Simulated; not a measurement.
# SiC (P6_3mc): H_i (antibonding, by C), q = −1

Wanted: the geometry of H_i (antibonding, by C) at charge −1 in SiC (P6_3mc), and the states that it brings. We take a cell of 108 host atoms with 1 H put in.

Calculated with an electronic-structure code; plane-wave PAW DFT, r2SCAN; relaxation and single points of a defect supercell at fixed charge in a uniform background.

### 1. Set-up

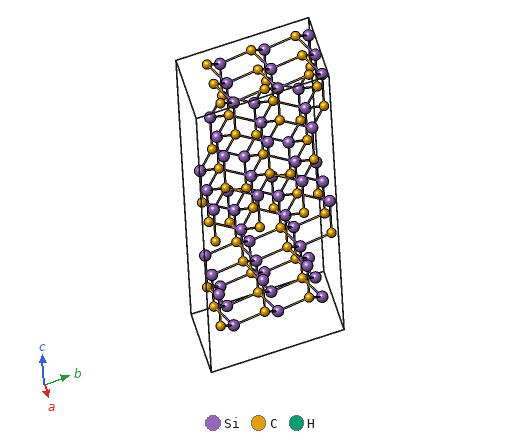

Start, viewed slightly off an axis; silicon purple, carbon orange, hydrogen teal. H lies hidden behind other atoms in this view.

The cell holds 109 atoms: 54 Si, 54 C and 1 H. Its edges and angles: a = 9.097 Å, b = 9.097 Å, c = 14.881 Å, α = 90.0°, β = 90.0°, γ = 120.0°. It derives from SiC (space group P6_3mc). Nearest the centre at fractional (0.491, 0.509, 0.566): H109 at 0.00 Å, C59 at 1.08 Å, Si51 at 1.81 Å, Si101 at 1.81 Å, Si53 at 1.81 Å, C57 at 2.24 Å, C71 at 2.24 Å, C23 at 2.24 Å. The cell carries charge −1.

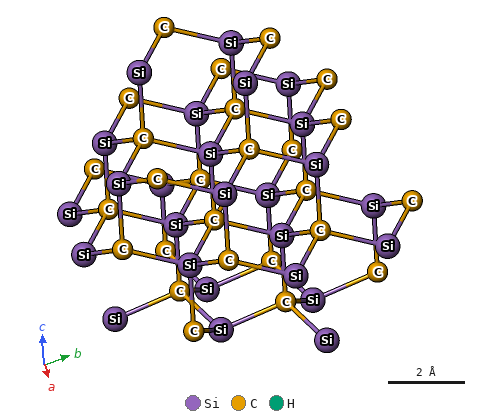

The atoms within 5 Å of the centre. H lies hidden behind other atoms in this view.

Screening for the image-charge correction: ε∞ = (7.09, 7.09, 7.35), ε0 = (10.43, 10.43, 10.95), computed on the host (DFPT, PBEsol, on the r2SCAN cell), and a cell off the functional's own equilibrium shifts the ionic part.

The relaxed host is scaled by −1.5 % along all axes; the dielectric constants are those of the unstrained host.

The cell's shortest repeat is 9.1 Å.

### 2. Relaxation, r2SCAN

Each atom starts 0.05 Å or so off its site in a random direction: a symmetric start keeps its symmetry, and would miss off-centre moves and Jahn–Teller distortions. Forces are taken at one point at (¼, ¼, ¼). The cell holds 1 electron more than the neutral one, with a uniform background that keeps it neutral on the whole.

The input, qm1.relax/input.yaml:

```yaml
crystal:
  lattice:
    - [9.097455, 0.0, 0.0]
    - [-4.5487275, 7.87862714, 0.0]
    - [0.0, 0.0, 14.88124644]
  atoms:
    - { symbol: Si, position: [0.11111111, 0.22222222, 0.8329854] }
    - { symbol: Si, position: [0.22222222, 0.11111111, 0.3329854] }
    - { symbol: Si, position: [0.22222222, 0.11111111, 0.66650102] }
[... 1 atom line left out ...]
    - { symbol: Si, position: [0.0, 0.0, 0.49972248] }
[... 3 atom lines left out ...]
    - { symbol: C, position: [0.11111111, 0.22222222, 0.70799668] }
[... 1 atom line left out ...]
    - { symbol: C, position: [0.22222222, 0.11111111, 0.54152848] }
[... 2 atom lines left out ...]
    - { symbol: Si, position: [0.22222222, 0.44444444, 0.3329854] }
    - { symbol: Si, position: [0.22222222, 0.44444444, 0.66650102] }
[... 1 atom line left out ...]
    - { symbol: Si, position: [0.0, 0.33333333, 0.49972248] }
[... 3 atom lines left out ...]
    - { symbol: C, position: [0.11111111, 0.55555556, 0.70799668] }
[... 1 atom line left out ...]
    - { symbol: C, position: [0.22222222, 0.44444444, 0.54152848] }
[... 3 atom lines left out ...]
    - { symbol: Si, position: [0.22222222, 0.77777778, 0.66650102] }
[... 1 atom line left out ...]
    - { symbol: Si, position: [0.0, 0.66666667, 0.49972248] }
[... 5 atom lines left out ...]
    - { symbol: C, position: [0.22222222, 0.77777778, 0.54152848] }
[... 1 atom line left out ...]
    - { symbol: Si, position: [0.44444444, 0.22222222, 0.8329854] }
[... 1 atom line left out ...]
    - { symbol: Si, position: [0.55555556, 0.11111111, 0.66650102] }
[... 1 atom line left out ...]
    - { symbol: Si, position: [0.33333333, 0.0, 0.49972248] }
[... 3 atom lines left out ...]
    - { symbol: C, position: [0.44444444, 0.22222222, 0.70799668] }
[... 1 atom line left out ...]
    - { symbol: C, position: [0.55555556, 0.11111111, 0.54152848] }
[... 1 atom line left out ...]
    - { symbol: Si, position: [0.44444444, 0.55555556, 0.8329854] }
    - { symbol: Si, position: [0.55555556, 0.44444444, 0.3329854] }
    - { symbol: Si, position: [0.55555556, 0.44444444, 0.66650102] }
[... 1 atom line left out ...]
    - { symbol: Si, position: [0.33333333, 0.33333333, 0.49972248] }
[... 2 atom lines left out ...]
    - { symbol: C, position: [0.33333333, 0.33333333, 0.37436694] }
    - { symbol: C, position: [0.44444444, 0.55555556, 0.70799668] }
[... 1 atom line left out ...]
    - { symbol: C, position: [0.55555556, 0.44444444, 0.54152848] }
[... 2 atom lines left out ...]
    - { symbol: Si, position: [0.55555556, 0.77777778, 0.3329854] }
    - { symbol: Si, position: [0.55555556, 0.77777778, 0.66650102] }
[... 1 atom line left out ...]
    - { symbol: Si, position: [0.33333333, 0.66666667, 0.49972248] }
[... 2 atom lines left out ...]
    - { symbol: C, position: [0.33333333, 0.66666667, 0.37436694] }
    - { symbol: C, position: [0.44444444, 0.88888889, 0.70799668] }
[... 1 atom line left out ...]
    - { symbol: C, position: [0.55555556, 0.77777778, 0.54152848] }
[... 5 atom lines left out ...]
    - { symbol: Si, position: [0.66666667, 0.0, 0.49972248] }
[... 7 atom lines left out ...]
    - { symbol: Si, position: [0.77777778, 0.55555556, 0.8329854] }
[... 1 atom line left out ...]
    - { symbol: Si, position: [0.88888889, 0.44444444, 0.66650102] }
[... 1 atom line left out ...]
    - { symbol: Si, position: [0.66666667, 0.33333333, 0.49972248] }
[... 2 atom lines left out ...]
    - { symbol: C, position: [0.66666667, 0.33333333, 0.37436694] }
    - { symbol: C, position: [0.77777778, 0.55555556, 0.70799668] }
[... 1 atom line left out ...]
    - { symbol: C, position: [0.88888889, 0.44444444, 0.54152848] }
[... 2 atom lines left out ...]
    - { symbol: Si, position: [0.88888889, 0.77777778, 0.3329854] }
    - { symbol: Si, position: [0.88888889, 0.77777778, 0.66650102] }
[... 1 atom line left out ...]
    - { symbol: Si, position: [0.66666667, 0.66666667, 0.49972248] }
[... 2 atom lines left out ...]
    - { symbol: C, position: [0.66666667, 0.66666667, 0.37436694] }
    - { symbol: C, position: [0.77777778, 0.88888889, 0.70799668] }
[... 1 atom line left out ...]
    - { symbol: C, position: [0.88888889, 0.77777778, 0.54152848] }
[... 1 atom line left out ...]
    - { symbol: H, position: [0.490717, 0.509283, 0.565909] }
  host:
    repeats: [3, 3, 1]
    atoms:
      - { symbol: Si, position: [0.33333333, 0.66666667, 0.8329854] }
      - { symbol: Si, position: [0.66666667, 0.33333333, 0.3329854] }
      # ... 10 more atoms of the perfect host
total_charge: -1
basis:
  ecutwfc: 500
  xc_grid: 2
hamiltonian:
  xc: r2scan
  pseudopotentials: { kind: paw, paw: { folder: soft_1 } }
kpoints:
  mp_grid: { grid: [1, 1, 1], shift: [0.25, 0.25, 0.25] }
scf:
  occupations: { method: fixed }
  max_iter: 60
output:
  forces: true
  charged_corrections:
    epsilon: [7.09, 7.09, 7.35]
    static_epsilon: [10.43, 10.43, 10.95]
    defect_position: [0.490717, 0.509283, 0.565909]
relax:
  f_tol: 0.02
  max_steps: 80
  random_displacement: { amplitude: 0.05, seed: 5323 }
checkpoint:
  write: "../qm1.relax.run"
  compress: false
  write_wavefunctions: true
  write_every: 100000
```

Command:

```bash
$ dft run input.yaml --threads 4 --pin off --max-ram 15073MiB --backend cpu --events-out ev --progress --plain --runs-dir out
```

Numbers of over 12 decimals in the logs are rounded to 6 here.

The log of the run:

```text
[... repeated set-up lines and file paths are left out, and long positions are rounded to six places ...]
Engine: dft, aarch64-unknown-linux-gnu
Pseudopotentials: kind: paw
Pseudopotential: Si, paw, valence charge 4, recommended cutoff 500 eV (meta_gga), soft_1/Si.paw
Pseudopotential: C, paw, valence charge 4, recommended cutoff 500 eV (meta_gga), soft_1/C.paw
Pseudopotential: H, paw, valence charge 1, recommended cutoff 500 eV (meta_gga), soft_1/H.paw
Functional definition: r2SCAN
  parameter k0 = 0.174
  parameter k1 = 0.065
  parameter a1 = 4.9479
  exchange = r2scan_x(k0 = k0, k1 = k1, a1 = a1)
  correlation = r2scan_c
Crystal: 109 atoms, lattice volume = 1066.620 Å³
Basis set: ecut = 500 eV, 27187 PW (Γ), exchange–correlation on 144×144×240 points (8 copies of the dense FFT grid, shifted against one another)
Bands: 326, of which v1, the nominal top of the filled ones, is band 217 counted from 1 (216 counted from 0)
Symmetry: 1 space group operations
k-points: 1
Non-local potential: Si, projectors of the file, l = 0: 2, l = 1: 2, l = 2: 1
Non-local potential: C, projectors of the file, l = 0: 2, l = 1: 2, l = 2: 1
Non-local potential: H, projectors of the file, l = 0: 2, l = 1: 1
PAW form: soft (Blöchl's): semilocal exchange-correlation on the pseudo side does not see the compensation charge
PAW frozen core: Si, regenerated for the run's functional (the file was generated under x = pbe(κ = 0.804, μ = 0.219515), c = pbe(β = 0.066725))
PAW frozen core: C, regenerated for the run's functional (the file was generated under x = pbe(κ = 0.804, μ = 0.219515), c = pbe(β = 0.066725))
PAW one-centre angular grid: Si, 302 points (default); XC on 160 Gauss nodes
PAW one-centre angular grid: C, 302 points (default); XC on 219 of its mesh's 2255 points in the sphere
PAW one-centre angular grid: H, 302 points (default); XC on 160 Gauss nodes
Initial density: superposition of atomic densities (chi_scale 0.1, normalization cell, long waves kept (reshape's long-wave potential 0.02 eV rms))
Initial wavefunctions: pseudopotential atomic-orbital guess
Functional: x = r2scan, c = r2scan; τ floored in thin density (d = 2e-4 eV/Å³)
SCF iter   1: F=—  HF=-48191.080267 eV  |F-HF|=—  |Δ(HF+E_count)|=         —  Δρ=1.40e-1  dr2=2.51e2  dr2_τ=3.05e1  ethr=3.10e-3  ⟨swp⟩=5.0  Hψ=1116  notcnv=0  defer=105
preconditioner: auto → Resta (q_TF=auto, 2.349 Å⁻¹)  ε∞=3.8  [insulator: Δε(μ)=0.042 eV  Ē_g=14.128 eV  n_scr=244 (ndim 8)  ℏωp=23.7 eV  f_vac=0.000  ε∞_Penn≈3.8]
SCF iter   2: F=—  HF=-48127.896445 eV  |F-HF|=—  |Δ(HF+E_count)|=    6.32e1  Δρ=5.16e-2  dr2=2.68e1  dr2_τ=2.81e0  ethr=3.10e-3  ⟨swp⟩=3.0  Hψ=722  notcnv=0  defer=105
SCF iter   3: F=—  HF=-48128.842673 eV  |F-HF|=—  |Δ(HF+E_count)|=   9.46e-1  Δρ=1.89e-2  dr2=2.60e0  dr2_τ=8.83e-2  ethr=3.10e-3  ⟨swp⟩=2.0  Hψ=511  notcnv=0  defer=105
SCF iter   4: F=—  HF=-48129.502601 eV  |F-HF|=—  |Δ(HF+E_count)|=   6.60e-1  Δρ=3.63e-3  dr2=1.41e0  dr2_τ=9.20e-3  ethr=5.99e-4  ⟨swp⟩=5.0  Hψ=533  notcnv=0  defer=106
SCF iter   5: F=—  HF=-48129.334424 eV  |F-HF|=—  |Δ(HF+E_count)|=   1.68e-1  Δρ=1.36e-3  dr2=2.66e-2  dr2_τ=1.10e-3  ethr=3.24e-4  ⟨swp⟩=3.0  Hψ=341  notcnv=0  defer=107
SCF iter   6: F=—  HF=-48129.337632 eV  |F-HF|=—  |Δ(HF+E_count)|=   3.21e-3  Δρ=4.83e-4  dr2=1.49e-2  dr2_τ=1.41e-4  ethr=6.13e-6  ⟨swp⟩=4.0  Hψ=443  notcnv=0  defer=107
SCF iter   7: F=—  HF=-48129.336723 eV  |F-HF|=—  |Δ(HF+E_count)|=   9.10e-4  Δρ=1.61e-4  dr2=5.61e-4  dr2_τ=1.36e-5  ethr=3.43e-6  ⟨swp⟩=3.0  Hψ=438  notcnv=0  defer=107
SCF iter   8: F=—  HF=-48129.336462 eV  |F-HF|=—  |Δ(HF+E_count)|=   2.60e-4  Δρ=5.99e-5  dr2=3.77e-5  dr2_τ=8.63e-7  ethr=1.29e-7  ⟨swp⟩=3.0  Hψ=489  notcnv=0  defer=106
SCF iter   9: F=-48129.336459 eV  HF=-48129.336464 eV  |F-HF|=4.26e-6  |Δ(HF+E_count)|=   1.42e-6  Δρ=1.91e-5  dr2=6.68e-6  dr2_τ=1.45e-7  ethr=2.30e-9  ⟨swp⟩=5.0  Hψ=928  notcnv=0
SCF 1 converged in 9 iterations: F = -48129.336459 eV  dr2 = 6.68e-6
  greatest PAW one-centre occupation: 0.680 electrons in one spin orbital (limit 2), on the C atom at site 58 (counted from 0), in its partial waves of l = 0
relax step   1: F+E_penalty+E_count = -48129.33645933 eV  Δ(F+E_penalty+E_count) = +0.000e0 eV  max|allowed force component| = 3.623e0 eV/Å  Δτ_max = 0.0000 Å  (9 SCF iters, dr2 threshold 1.00e-5 eV, accepted)
[... the SCF cycles and remarks between the steps are left out from here to the last step ...]
relax step   2: F+E_penalty+E_count = -48132.83759797 eV  Δ(F+E_penalty+E_count) = -3.501e0 eV  max|allowed force component| = 1.787e0 eV/Å  Δτ_max = 0.0888 Å  (7 SCF iters, dr2 threshold 1.00e-4 eV, accepted)
relax step   3: F+E_penalty+E_count = -48134.03945183 eV  Δ(F+E_penalty+E_count) = -1.202e0 eV  max|allowed force component| = 7.166e-1 eV/Å  Δτ_max = 0.2000 Å  (6 SCF iters, dr2 threshold 1.00e-4 eV, accepted)
relax step   4: F+E_penalty+E_count = -48133.99062437 eV  Δ(F+E_penalty+E_count) = +4.883e-2 eV  max|allowed force component| = 1.218e0 eV/Å  Δτ_max = 0.1144 Å  (6 SCF iters, dr2 threshold 8.26e-5 eV, rejected (line search))
relax step   5: F+E_penalty+E_count = -48134.10545055 eV  Δ(F+E_penalty+E_count) = -6.600e-2 eV  max|allowed force component| = 2.606e-1 eV/Å  Δτ_max = 0.0216 Å  (7 SCF iters, accepted)
relax step   6: F+E_penalty+E_count = -48134.11803196 eV  Δ(F+E_penalty+E_count) = -1.258e-2 eV  max|allowed force component| = 3.782e-1 eV/Å  Δτ_max = 0.1000 Å  (6 SCF iters, dr2 threshold 8.98e-6 eV, accepted)
relax step   7: F+E_penalty+E_count = -48134.18345334 eV  Δ(F+E_penalty+E_count) = -6.542e-2 eV  max|allowed force component| = 6.003e-1 eV/Å  Δτ_max = 0.1500 Å  (6 SCF iters, dr2 threshold 1.89e-5 eV, accepted)
relax step   8: F+E_penalty+E_count = -48134.33257110 eV  Δ(F+E_penalty+E_count) = -1.491e-1 eV  max|allowed force component| = 1.329e0 eV/Å  Δτ_max = 0.1980 Å  (6 SCF iters, dr2 threshold 1.00e-4 eV, accepted)
relax step   9: F+E_penalty+E_count = -48134.50207084 eV  Δ(F+E_penalty+E_count) = -1.695e-1 eV  max|allowed force component| = 1.871e0 eV/Å  Δτ_max = 0.1948 Å  (5 SCF iters, dr2 threshold 1.00e-4 eV, accepted)
relax step  10: F+E_penalty+E_count = -48134.64708707 eV  Δ(F+E_penalty+E_count) = -1.450e-1 eV  max|allowed force component| = 9.430e-1 eV/Å  Δτ_max = 0.0686 Å  (5 SCF iters, dr2 threshold 1.00e-4 eV, accepted)
relax step  11: F+E_penalty+E_count = -48134.71361735 eV  Δ(F+E_penalty+E_count) = -6.653e-2 eV  max|allowed force component| = 1.804e-1 eV/Å  Δτ_max = 0.2000 Å  (4 SCF iters, dr2 threshold 1.00e-4 eV, accepted)
relax step  12: F+E_penalty+E_count = -48134.71553529 eV  Δ(F+E_penalty+E_count) = -1.918e-3 eV  max|allowed force component| = 1.732e-1 eV/Å  Δτ_max = 0.1035 Å  (5 SCF iters, dr2 threshold 2.03e-6 eV, accepted)
relax step  13: F+E_penalty+E_count = -48134.72487322 eV  Δ(F+E_penalty+E_count) = -9.338e-3 eV  max|allowed force component| = 1.011e-1 eV/Å  Δτ_max = 0.0057 Å  (5 SCF iters, dr2 threshold 1.88e-6 eV, accepted)
relax step  14: F+E_penalty+E_count = -48134.72551470 eV  Δ(F+E_penalty+E_count) = -6.415e-4 eV  max|allowed force component| = 7.093e-2 eV/Å  Δτ_max = 0.0498 Å  (4 SCF iters, dr2 threshold 3.48e-6 eV, accepted)
relax step  15: F+E_penalty+E_count = -48134.72648668 eV  Δ(F+E_penalty+E_count) = -9.720e-4 eV  max|allowed force component| = 1.129e-2 eV/Å  Δτ_max = 0.0048 Å  (4 SCF iters, dr2 threshold 1.71e-6 eV, accepted)
iter 1 solved again at ethr=1.09e-10 eV; its pass at ethr=3.10e-3 eV (dr2=4.73e-7 eV) is discarded
SCF iter   1: F=—  HF=-48134.726487 eV  |F-HF|=—  |Δ(HF+E_count)|=         —  Δρ=8.18e-6  dr2=4.73e-7  dr2_τ=1.65e-8  ethr=1.09e-10  ⟨swp⟩=1.0  Hψ=735  notcnv=0  defer=107
SCF iter   2: F=—  HF=-48134.726487 eV  |F-HF|=—  |Δ(HF+E_count)|=   1.54e-7  Δρ=4.88e-6  dr2=1.40e-7  dr2_τ=3.70e-9  ethr=1.09e-10  ⟨swp⟩=3.0  Hψ=386  notcnv=0  defer=107
SCF iter   3: F=-48134.726487 eV  HF=-48134.726487 eV  |F-HF|=3.38e-9  |Δ(HF+E_count)|=   1.06e-7  Δρ=9.64e-7  dr2=1.44e-8  dr2_τ=6.91e-10  ethr=2.30e-11  ⟨swp⟩=4.0  Hψ=927  notcnv=0
SCF 16 converged in 3 iterations: F = -48134.726487 eV  dr2 = 1.44e-8
relax step  16: F+E_penalty+E_count = -48134.72648680 eV  Δ(F+E_penalty+E_count) = -1.183e-7 eV  max|allowed force component| = 1.133e-2 eV/Å  Δτ_max = 0.0000 Å  (3 SCF iters, accepted)
NSCF: frozen V_eff on 1 k-points
the band table was solved once a step of the walk had ended and its energy, with any forces and stress, was formed, with the checks that follow a solve (1688 applications of the Hamiltonian). They found nothing against the state; [...]
iter 1 solved again at ethr=3.30e-12 eV; its pass at ethr=3.10e-3 eV (dr2=1.43e-8 eV) is discarded
SCF iter   1: F=—  HF=-48134.726487 eV  |F-HF|=—  |Δ(HF+E_count)|=         —  Δρ=9.65e-7  dr2=1.44e-8  dr2_τ=6.92e-10  ethr=3.30e-12  ⟨swp⟩=1.0  Hψ=905  notcnv=0
SCF iter   2: F=-48134.726487 eV  HF=-48134.726487 eV  |F-HF|=1.91e-9  |Δ(HF+E_count)|=   1.89e-9  Δρ=5.65e-7  dr2=2.34e-9  dr2_τ=8.09e-11  ethr=3.30e-12  ⟨swp⟩=4.0  Hψ=679  notcnv=0
SCF 17 converged in 2 iterations: F = -48134.726487 eV  dr2 = 2.34e-9
NSCF: frozen V_eff on 1 k-points
the band table was solved once a step of the walk had ended and its energy, with any forces and stress, was formed, with the checks that follow a solve (1064 applications of the Hamiltonian). They found nothing against the state; [...]
SCF converged after 2 iterations
Free energy (F): -48134.726487 eV
Harris-Foulkes:  -48134.726487 eV  (|F-HF|=1.91e-9)
Internal energy: -48134.726487 eV  (E = F + TS)
E sigma→0 (E₀):  -48134.726487 eV
Fermi energy:    12.015228 eV
--- Per-component energies (eV) ---
  E_band       = 1573.626147
  E_kinetic    = 7394.365889
  E_local      = -5011.583498  (includes V_loc(G=0)·N_el)
  E_nonlocal   = 2414.000093
  E_hartree    = 1729.178289
  E_xc         = -5550.004528
  E_vxc        = -6462.681801  (∫ρ·V_xc dr)
  E_paw        = -33488.090454  (= ΣΔE_a)
  E_vpaw       = -519.309969  (= ΣTr[D̂ρ^β])
  E_aug_tail   = 0.000668  (compensation charges beyond the density's cutoff)
  E_vtau       = 300.478181  (kinetic-family band-sum trace: ∫τ·v_τ [+ j·A + Jᵃ·Aᵃ] dr)
  E_ewald      = -15617.127767
  E_core_change = -5.465177  (= ΣΔE_core)
  E_smearing   = -0.000000  (= −TS)
  E_closure    = 0.000000  (closes the sum)
  E_deformation_potential = -18.949023  (in the stress; not in F)
  Σ components = -48134.726487   (vs F -48134.726487, Δ=0.00e0)
--- Forces (eV/Å), atoms counted from 1 ---
  atom   1  Si    -0.00177563     0.00235905    -0.00143298
  atom   2  Si     0.00352637     0.00008064     0.00132547
  [... 12 atoms left out ...]
  atom  15  Si    -0.00647199    -0.00414971    -0.00221108
  [... 7 atoms left out ...]
  atom  23  C     -0.00214926     0.00032251     0.00075867
  [... 27 atoms left out ...]
  atom  51  Si    -0.00216228     0.00256190     0.00912683
  [... 1 atom left out ...]
  atom  53  Si     0.00196557    -0.00132347    -0.00114243
  [... 3 atoms left out ...]
  atom  57  C      0.00679580     0.00034098     0.00151188
  [... 1 atom left out ...]
  atom  59  C     -0.00361857     0.00229714     0.00257394
  [... 3 atoms left out ...]
  atom  63  Si    -0.00224823     0.00470577     0.00047553
  [... 7 atoms left out ...]
  atom  71  C      0.00059212     0.00159718    -0.00357418
  [... 29 atoms left out ...]
  atom 101  Si    -0.00067616    -0.00002005     0.00529634
  [... 7 atoms left out ...]
  atom 109  H      0.00409941    -0.00368127     0.00229094
  max |Σ_I F_I| component: 1.14e-2 eV/Å
--- Charged-cell corrections in eV (Makov–Payne, q = -1.000 e, ε = [10.430, 10.430, 10.950]) ---
  F (periodic)     = -48134.726487  (uncorrected; the corrections below are reported, never added to it)
  E_corr1          = +0.169059  (monopole, q²α_M/2ε̄L, of the cell on which ε is isotropic)
  F Makov-Payne    = -48134.557428  (F + E_corr1; no measured alignment; for a localised charge, not one spread in a band: unchecked)
  no potential alignment in this run, which stands beside a crystal: run the host's input off dft write-host-input, and read the two finished runs by dft place-levels (neither reads a slab, a wire or a sheet, whose cell leaves a vacuum)
--- Band table (eV) ---
  k-point 0: bands = ["-6.2655", "-5.9589", "-5.7727", "-5.7438", [... 318 left out ...] "19.0447", "19.0854", "19.1127", "19.1540"]
--- Relaxed structure (16 steps of the walk, 15 accepted, 0 SCFs on fresh bases) ---
  F+E_penalty+E_count = -48134.72648680 eV   max|allowed force component| = 1.133e-2 eV/Å
  atoms:
    - { symbol: Si, position: [0.111087, 0.222143, 0.832580] }
    - { symbol: Si, position: [0.220373, 0.111896, 0.331295] }
    [... 12 atoms left out ...]
    - { symbol: Si, position: [0.221643, 0.445574, 0.665487] }
    [... 7 atoms left out ...]
    - { symbol: C, position: [0.221288, 0.445137, 0.540216] }
    [... 27 atoms left out ...]
    - { symbol: Si, position: [0.555442, 0.444757, 0.714476] }
    [... 1 atom left out ...]
    - { symbol: Si, position: [0.327903, 0.332650, 0.495439] }
    [... 3 atoms left out ...]
    - { symbol: C, position: [0.440081, 0.560128, 0.708011] }
    [... 1 atom left out ...]
    - { symbol: C, position: [0.554391, 0.446025, 0.524641] }
    [... 3 atoms left out ...]
    - { symbol: Si, position: [0.554658, 0.778599, 0.665478] }
    [... 7 atoms left out ...]
    - { symbol: C, position: [0.555215, 0.779028, 0.540191] }
    [... 29 atoms left out ...]
    - { symbol: Si, position: [0.667745, 0.672424, 0.495346] }
    [... 7 atoms left out ...]
    - { symbol: H, position: [0.553805, 0.447548, 0.596839] }
```

It took 5.6 min on 4 threads of Arm Neoverse V2, shared host; peak memory 2.8 GiB.

(Part 1 of 2 ends here.)

[Logs are printed without paths, hosts, clocks, repeated set-up lines and the standing remarks that a program may print on its own settings, such as how far it seeks lower states.]

[Hosts, paths, dates, database ids (printed as entryN), source tags and the programs' standing remarks are cut or masked in the printed files.]

[A defect's name tells the site on which it was built; relaxed atoms can leave that site.]

[For some hosts the program warned that the k-mesh of the response run may be too coarse for force constants and the static dielectric constant; such warnings are not shown here.]
